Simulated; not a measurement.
# H2: geometry relaxation

H2, computed with RKS PBE0-D4/def2-TZVP.

Figures and captions count atoms from 1; the log counts them from 0 in places.

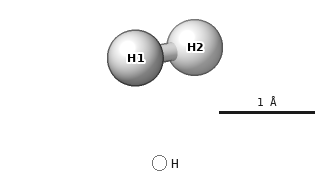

The structure as given in the input (ball-and-stick view, seen at a tilt; atoms are numbered from 1 in the order of the input). Bond lengths as drawn: H–H 0.75 Å.

**The input**
```yaml
crystal:
  periodic: [false, false, false]
  atoms:
    - {symbol: H, position_ang: [-0.373095, 1.513324, 0.222860]}
    - {symbol: H, position_ang: [-0.837514, 1.308617, -0.331371]}
basis:
  gaussian: {orbitals: def2-TZVP}
hamiltonian: {xc: pbe0, dispersion: d4}
relax: {f_tol: 0.005, max_steps: 200}
```

Hardware: 4 threads of Arm Neoverse V2, 23 GiB of memory available, shared host.

Run as:
```bash
dft run in.yaml --threads 4 --pin off --events-out ev --progress --plain --max-ram 9574MiB
```

**What the program printed**
```
Functional definition: PBE0
  name "PBE0"
  cite "Adamo & Barone, J. Chem. Phys. 110, 6158 (1999) doi:10.1063/1.478522"
  cite "Perdew, Burke & Ernzerhof, Phys. Rev. Lett. 77, 3865 (1996) doi:10.1103/PhysRevLett.77.3865"
  parent pbe
  parameter a = 0.25
  parameter kappa = 0.804
  parameter beta = 0.06672455060314922
  exchange = (1 - a)*pbe_x(kappa = kappa, mu = beta*pi^2/3) + a*exact_x
  correlation = pbe_c(beta = beta)
88 factors; their error is unknown
mean field evaluation 1: about -31.7053 eV, gradient 5.0e0 eV
mean field evaluation 2: about -31.7883 eV, gradient 7.3e-1 eV
mean field evaluation 4: about -31.7881 eV, gradient 5.9e-2 eV
mean field evaluation 8: about -31.7881 eV, gradient 1.7e-5 eV
mean field -31.78813217 eV, -1.1681923104 hartree, gradient 1.7e-5 eV, S^2 0.000000; 0 other end points of the search recorded, 0 dependent functions left out
the calculation of the forces begins
reference -31.78814807 eV, -1.1681928947 hartree; 1, 1 occupied and 11, 11 virtual orbitals, 88 factors
relax step   1: F+E_penalty+E_count = -31.78974069 eV  Δ(F+E_penalty+E_count) = +0.000e0 eV  max|allowed force component| = 1.411e-1 eV/Å  Δτ_max = 0.0000 Å  (15 SCF iters, accepted)
these checks for a lower state are left out or cut short: starts, cluster_reference, orbital_swaps, neighbouring_geometries, increment
88 factors; their error is unknown
mean field evaluation 16: about -31.7887 eV, gradient 8.2e-6 eV
mean field -31.78865261 eV, -1.1682114364 hartree, gradient 8.2e-6 eV, S^2 0.000000; 0 other end points of the search recorded, 0 dependent functions left out
the calculation of the forces begins
reference -31.78866848 eV, -1.1682120194 hartree; 1, 1 occupied and 11, 11 virtual orbitals, 88 factors
relax step   2: F+E_penalty+E_count = -31.79025918 eV  Δ(F+E_penalty+E_count) = -5.185e-4 eV  max|allowed force component| = 2.164e-3 eV/Å  Δτ_max = 0.0027 Å  (18 SCF iters, accepted)
88 factors; their error is unknown
mean field -31.78865261 eV, -1.1682114364 hartree, gradient 8.1e-6 eV, S^2 0.000000; 1 other end points of the search recorded, 0 dependent functions left out
the calculation of the forces begins
reference -31.78866848 eV, -1.1682120194 hartree; 1, 1 occupied and 11, 11 virtual orbitals, 88 factors
Total energy: -31.79027504 eV, -1.1682710596 hartree
Atom 0 at    -0.374735     1.512601     0.220903 Å, force    -0.001813    -0.000799    -0.002164 eV/Å
Atom 1 at    -0.835874     1.309340    -0.329414 Å, force     0.001813     0.000799     0.002164 eV/Å
Dipole moment:     0.000000     0.000000     0.000000 e Å
```

**Trajectory as extended XYZ (Å, eV, eV/Å), 2 frames, from step=1 to step=2**
```
2
Properties=species:S:1:pos:R:3:forces:R:3 step=1 energy=-31.78974
H    -0.3731    1.5133    0.2229   -0.1183  -0.0521  -0.1411
H    -0.8375    1.3086   -0.3314    0.1183   0.0521   0.1411
2
Properties=species:S:1:pos:R:3:forces:R:3 step=2 energy=-31.79026
H    -0.3747    1.5126    0.2209   -0.0018  -0.0008  -0.0022
H    -0.8359    1.3093   -0.3294    0.0018   0.0008   0.0022
```

**Results in brief**

```csv
quantity,value
outcome,converged
total energy,−31.7903 eV
mean-field energy,−31.7887 eV
dispersion energy,−0.0016 eV
SCF solution under orbital rotations,stable
largest force (length of the vector) at the end,0.003 eV/Å
dipole moment,0.00 D
peak memory,0.38 GiB
```

Run time: the PBE0-D4/def2-TZVP relaxation behind this (2 atoms in its input) took 0.1 s of wall time on 4 threads of Arm Neoverse V2. The machine was shared, and the program was a development build.
